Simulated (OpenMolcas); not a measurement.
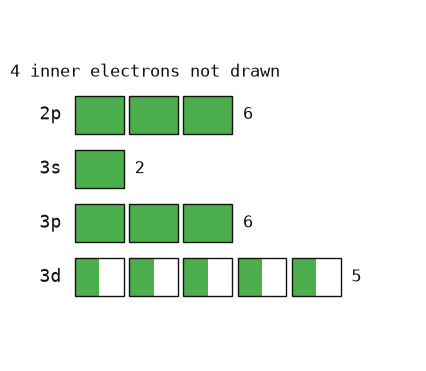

The outer shells of the leading configuration of the lowest level: a box for each of the 2l + 1 orbitals, shaded by the share of the shell that is filled, with the electron count at the right.

## Run report: Co⁴⁺, multiconfigurational calculation (part 1 of 2)

- system: Co⁴⁺, among 6 point charges of −1.76 e at 1.71 Å, octahedron (Oh), whose field is part of the energies.
- method: state-averaged CASSCF, active space 5 electrons in the shell 3d, basis ANO-RCC-VDZP, DKH2 scalar Hamiltonian, spin-orbit coupling by RASSI with atomic mean-field integrals (OpenMolcas)

**Input file**
```
&GATEWAY
Coord
1

Co 0.0 0.0 0.0
Basis=ANO-RCC-VDZP
Group=XYZ
NoMove
AngMom=0.0 0.0 0.0
AMFI
XField
3 Angstrom 0
1.710000 0.000000 0.000000 -1.760000
0.000000 1.710000 0.000000 -1.760000
0.000000 0.000000 1.710000 -1.760000
&SEWARD
&RASSCF
FileOrb=start.orb
Symmetry=1
Spin=6
nActEl=5 0 0
Inactive=3 6
Ras2=5 0
CIRoot=1 1 1
SDav=1
CIMx=300
Iter=120 100
PrWF=0.3
OrbListing=Nothing
MaxOrb=0
>>> COPY $Project.JobIph JOB001
&RASSCF
FileOrb=start.orb
Symmetry=1
Spin=4
nActEl=5 0 0
Inactive=3 6
Ras2=5 0
CIRoot=24 24 1
SDav=24
CIMx=300
Iter=120 100
PrWF=0.3
OrbListing=Nothing
MaxOrb=0
>>> COPY $Project.JobIph JOB002
&RASSCF
FileOrb=start.orb
Symmetry=1
Spin=2
nActEl=5 0 0
Inactive=3 6
Ras2=5 0
CIRoot=75 75 1
SDav=75
CIMx=300
Iter=120 100
PrWF=0.3
OrbListing=Nothing
MaxOrb=0
>>> COPY $Project.JobIph JOB003
&RASSI
NrOfJobIphs=3 1 24 75
1
1 2 3 4 5 6 7 8 9 10 11 12 13 14 15 16 17 18 19 20 21 22 23 24
1 2 3 4 5 6 7 8 9 10 11 12 13 14 15 16 17 18 19 20 21 22 23 24 25 26 27
28 29 30 31 32 33 34 35 36 37 38 39 40 41 42 43 44 45 46 47 48 49 50 51
52 53 54 55 56 57 58 59 60 61 62 63 64 65 66 67 68 69 70 71 72 73 74 75
IphNames
JOB001
JOB002
JOB003
EJob
SpinOrbit
DIPRint=1.0
SOCoupling=1000.0
Subsets=2
Property=9
'ANGMOM' 1 'ANGMOM' 2 'ANGMOM' 3 'MLTPL  1' 1 'MLTPL  1' 2 'MLTPL  1' 3
'AMFI' 1 'AMFI' 2 'AMFI' 3
SOProperty=3
'ANGMOM' 1 'ANGMOM' 2 'ANGMOM' 3
```

The file start.orb holds starting orbitals from an earlier step. A driver script formed the levels outside the program, from RASSI's spin-orbit matrix and the active-space energies, averaged over the components of each term or state.

Hardware: 1 CPU thread, shared host.

Launched with:
```bash
OMP_NUM_THREADS=1 MOLCAS_MEM=1689 MOLCAS_PROJECT=a pymolcas a.inp > a.log  # once for each step of the input, in one work folder
```

**The program's output (extracts)**
```
--- SEWARD ---
Basis set label: CO.ANO-RCC...5S4P2D1F.

      Electronic valence basis set:
      ------------------
      Associated Effective Charge  27.000000 au
      Associated Actual Charge     27.000000 au
      Nuclear Model: Point charge

      Shell  nPrim  nBasis  Cartesian Spherical Contaminant
         s      21       5        X
         p      15       4        X
         d      10       2                 X
         f       6       1                 X
                  Relativistic Douglas-Kroll-Hess integrals:
                    - DKH order of Hamiltonian: 2
                    - DKH order of Properties : 0
                  Atomic mean-field integrals
--- RASSCF ---
Wave function specifications:
      -----------------------------

      Number of closed shell electrons          18
      Number of electrons in active shells       5
      Max number of holes in RAS1 space          0
      Max nr of electrons in RAS3 space          0
      Number of inactive orbitals                9
      Number of active orbitals                  5
      Number of secondary orbitals              20
      Spin quantum number                      2.5
      State symmetry                             1
Orbital specifications:
      -----------------------

      Symmetry species                           1   2
                                                ag  au
      Frozen orbitals                            0   0
      Inactive orbitals                          3   6
      Active orbitals                            5   0
      RAS1 orbitals                              0   0
      RAS2 orbitals                              5   0
      RAS3 orbitals                              0   0
      Secondary orbitals                         7  13
      Deleted orbitals                           0   0
      Number of basis functions                 15  19
      Number of CSFs                             1
      Number of root(s) required                 1
      Iter CI   SX   CI       RASSCF       Energy    max ROT     max BLB   max BLB  Level Ln srch  Step   QN
          iter iter root      energy       change     param      element    value   shift minimum  type update
 Nr of preliminary CI iterations:   1
      Total energies have been shifted. Add                -1000.00 au
        1   1    6    1  -400.36006775    0.00E+00  -2.30E-01*   6  12 2 -7.20E-01*  0.00   0.00    SX    NO
        2   1    5    1  -401.07981203   -7.20E-01*  2.63E-02    6  12 2  3.25E-01*  0.44   0.00    SX    NO
        3   1    5    1  -401.10829671   -2.85E-02*  1.53E-02    6  13 1  3.39E-02*  0.33   0.00    SX    NO
        4   1    5    1  -401.11023898   -1.94E-03* -3.58E-03    4  10 2  2.33E-02*  0.37   0.00    SX    NO
        5   1    4    1  -401.11043825   -1.99E-04* -1.12E-03    6  12 2 -5.17E-03*  0.36   0.76    QN   YES
        6   1    4    1  -401.11046144   -2.32E-05* -5.92E-05    4  10 2  2.59E-04*  0.36   1.02    QN   YES
        7   1    3    1  -401.11046151   -6.97E-08*  9.49E-06    5  11 2  5.71E-05   0.36   1.19    QN   YES
        8   1    2    1  -401.11046151   -2.03E-09   2.88E-07    6   9 2 -1.03E-06   0.36   1.00    QN   YES
      Convergence after  8 iterations
        9   1    2    1  -401.11046151   -4.55E-13   2.88E-07    6  12 2 -1.57E-07   0.36   1.00    QN   YES
      Natural orbitals and occupation numbers for root  1
      sym 1:   1.000000   1.000000   1.000000   1.000000   1.000000
::    RASSCF root number  1 Total energy:  -1401.11046151
--- RASSCF ---
Wave function specifications:
      -----------------------------

      Number of closed shell electrons          18
      Number of electrons in active shells       5
      Max number of holes in RAS1 space          0
      Max nr of electrons in RAS3 space          0
      Number of inactive orbitals                9
      Number of active orbitals                  5
      Number of secondary orbitals              20
      Spin quantum number                      1.5
      State symmetry                             1
Orbital specifications:
      -----------------------

      Symmetry species                           1   2
                                                ag  au
      Frozen orbitals                            0   0
      Inactive orbitals                          3   6
      Active orbitals                            5   0
      RAS1 orbitals                              0   0
      RAS2 orbitals                              5   0
      RAS3 orbitals                              0   0
      Secondary orbitals                         7  13
      Deleted orbitals                           0   0
      Number of basis functions                 15  19
      Number of CSFs                            24
      Number of root(s) required                24
      Iter CI   SX   CI       RASSCF       Energy    max ROT     max BLB   max BLB  Level Ln srch  Step   QN
          iter iter root      energy       change     param      element    value   shift minimum  type update
 Nr of preliminary CI iterations:   1
      Total energies have been shifted. Add                -1000.00 au
        1   1    3    0  -400.86515757    0.00E+00   1.24E-02    4  11 1 -2.52E-02*  0.36   0.00    SX    NO
        2   1    5    0  -400.86645274   -1.30E-03* -1.67E-03    4  10 2 -1.78E-02*  0.33   0.00    SX    NO
        3   1    4    0  -400.86654740   -9.47E-05*  1.09E-03    4  10 2  2.66E-03*  0.34   0.00    SX    NO
        4   1    4    0  -400.86655663   -9.23E-06* -2.69E-04    4  10 2 -1.57E-03*  0.34   0.00    SX    NO
        5   1    4    0  -400.86655764   -1.01E-06*  8.44E-05    4  10 2  4.14E-04*  0.34   0.75    QN   YES
        6   1    3    0  -400.86655777   -1.31E-07*  3.67E-06    4  10 2 -1.50E-05   0.34   1.01    QN   YES
        7   1    3    0  -400.86655777   -2.43E-10  -6.94E-07    4  10 2 -3.41E-06   0.34   1.23    QN   YES
      Convergence after  7 iterations
        8   1    3    0  -400.86655777   -9.32E-12  -6.94E-07    8  15 1  2.32E-08   0.34   1.23    QN   YES
      Natural orbitals and occupation numbers for root  1
      sym 1:   1.682738   1.020173   0.969221   1.012256   0.315612
      Natural orbitals and occupation numbers for root  2
      sym 1:   1.011994   1.684648   0.313856   1.018063   0.971439
      Natural orbitals and occupation numbers for root  3
      sym 1:   1.007268   1.008956   0.304440   1.694960   0.984376
::    RASSCF root number  1 Total energy:  -1400.92527959
::    RASSCF root number  2 Total energy:  -1400.92527959
::    RASSCF root number  3 Total energy:  -1400.92527959
::    RASSCF root number  4 Total energy:  -1400.91942313
::    RASSCF root number  5 Total energy:  -1400.91942313
::    RASSCF root number  6 Total energy:  -1400.91942313
::    RASSCF root number  7 Total energy:  -1400.91786245
::    RASSCF root number  8 Total energy:  -1400.91786245
::    RASSCF root number  9 Total energy:  -1400.91741241
::    RASSCF root number 10 Total energy:  -1400.88073112
::    RASSCF root number 11 Total energy:  -1400.88073112
::    RASSCF root number 12 Total energy:  -1400.88073112
::    RASSCF root number 13 Total energy:  -1400.87388590
::    RASSCF root number 14 Total energy:  -1400.87388590
::    RASSCF root number 15 Total energy:  -1400.87388590
::    RASSCF root number 16 Total energy:  -1400.87061350
::    RASSCF root number 17 Total energy:  -1400.87061350
::    RASSCF root number 18 Total energy:  -1400.78935201
::    RASSCF root number 19 Total energy:  -1400.78935201
::    RASSCF root number 20 Total energy:  -1400.78935201
::    RASSCF root number 21 Total energy:  -1400.78459860
::    RASSCF root number 22 Total energy:  -1400.78413611
::    RASSCF root number 23 Total energy:  -1400.78413611
::    RASSCF root number 24 Total energy:  -1400.78413611
--- RASSCF ---
Wave function specifications:
      -----------------------------

      Number of closed shell electrons          18
      Number of electrons in active shells       5
      Max number of holes in RAS1 space          0
      Max nr of electrons in RAS3 space          0
      Number of inactive orbitals                9
      Number of active orbitals                  5
      Number of secondary orbitals              20
      Spin quantum number                      0.5
      State symmetry                             1
Orbital specifications:
      -----------------------

      Symmetry species                           1   2
                                                ag  au
      Frozen orbitals                            0   0
      Inactive orbitals                          3   6
      Active orbitals                            5   0
      RAS1 orbitals                              0   0
      RAS2 orbitals                              5   0
      RAS3 orbitals                              0   0
      Secondary orbitals                         7  13
      Deleted orbitals                           0   0
      Number of basis functions                 15  19
      Number of CSFs                            75
      Number of root(s) required                75
      Iter CI   SX   CI       RASSCF       Energy    max ROT     max BLB   max BLB  Level Ln srch  Step   QN
          iter iter root      energy       change     param      element    value   shift minimum  type update
 Nr of preliminary CI iterations:   1
      Total energies have been shifted. Add                -1000.00 au
        1   1    3    0  -400.72106199    0.00E+00   7.48E-03    6  13 1 -1.53E-02*  0.34   0.00    SX    NO
        2   1    4    0  -400.72153514   -4.73E-04*  1.09E-03    4  10 2 -1.10E-02*  0.32   0.00    SX    NO
        3   1    4    0  -400.72157134   -3.62E-05*  6.85E-04    4  10 2  1.75E-03*  0.33   0.00    SX    NO
        4   1    4    0  -400.72157503   -3.70E-06* -1.79E-04    4  10 2 -1.01E-03*  0.32   0.00    SX    NO
        5   1    4    0  -400.72157546   -4.23E-07* -5.56E-05    4  10 2  2.79E-04*  0.33   0.75    QN   YES
        6   1    3    0  -400.72157552   -5.79E-08* -2.08E-06    4  10 2 -9.25E-06   0.33   1.01    QN   YES
        7   1    2    0  -400.72157552   -8.64E-11   3.90E-07    4  10 2 -2.08E-06   0.33   1.25    QN   YES
      Convergence after  7 iterations
        8   1    2    0  -400.72157552   -2.96E-12   3.90E-07    4  10 2  3.53E-08   0.33   1.25    QN   YES
      Natural orbitals and occupation numbers for root  1
      sym 1:   0.421153   1.035230   0.476237   1.542882   1.524498
      Natural orbitals and occupation numbers for root  2
      sym 1:   0.475333   1.543553   0.421470   1.034209   1.525435
      Natural orbitals and occupation numbers for root  3
      sym 1:   0.521923   1.494873   0.404908   1.495918   1.082378
::    RASSCF root number  1 Total energy:  -1400.84564406
::    RASSCF root number  2 Total energy:  -1400.84564406
::    RASSCF root number  3 Total energy:  -1400.84564406
::    RASSCF root number  4 Total energy:  -1400.84205576
::    RASSCF root number  5 Total energy:  -1400.84052110
::    RASSCF root number  6 Total energy:  -1400.84052110
::    RASSCF root number  7 Total energy:  -1400.84052110
::    RASSCF root number  8 Total energy:  -1400.83941411
::    RASSCF root number  9 Total energy:  -1400.83941411
::    RASSCF root number 10 Total energy:  -1400.83941411
::    RASSCF root number 11 Total energy:  -1400.83791626
::    RASSCF root number 12 Total energy:  -1400.83791626
::    RASSCF root number 13 Total energy:  -1400.83569122
::    RASSCF root number 14 Total energy:  -1400.81173352
::    RASSCF root number 15 Total energy:  -1400.81173352
::    RASSCF root number 16 Total energy:  -1400.81173352
::    RASSCF root number 17 Total energy:  -1400.80369648
::    RASSCF root number 18 Total energy:  -1400.80369648
::    RASSCF root number 19 Total energy:  -1400.79467472
::    RASSCF root number 20 Total energy:  -1400.79467472
::    RASSCF root number 21 Total energy:  -1400.79467472
::    RASSCF root number 22 Total energy:  -1400.78935174
::    RASSCF root number 23 Total energy:  -1400.78707720
::    RASSCF root number 24 Total energy:  -1400.78707720
::    RASSCF root number 25 Total energy:  -1400.78707720
::    RASSCF root number 26 Total energy:  -1400.77591361
::    RASSCF root number 27 Total energy:  -1400.77591361
::    RASSCF root number 28 Total energy:  -1400.77591361
::    RASSCF root number 29 Total energy:  -1400.77313663
::    RASSCF root number 30 Total energy:  -1400.77313663
```

(Continued in part 2.) Outcome of the run: converged.

Timing: the OpenMolcas run behind this took 39 s of wall time on one thread (processor not recorded).
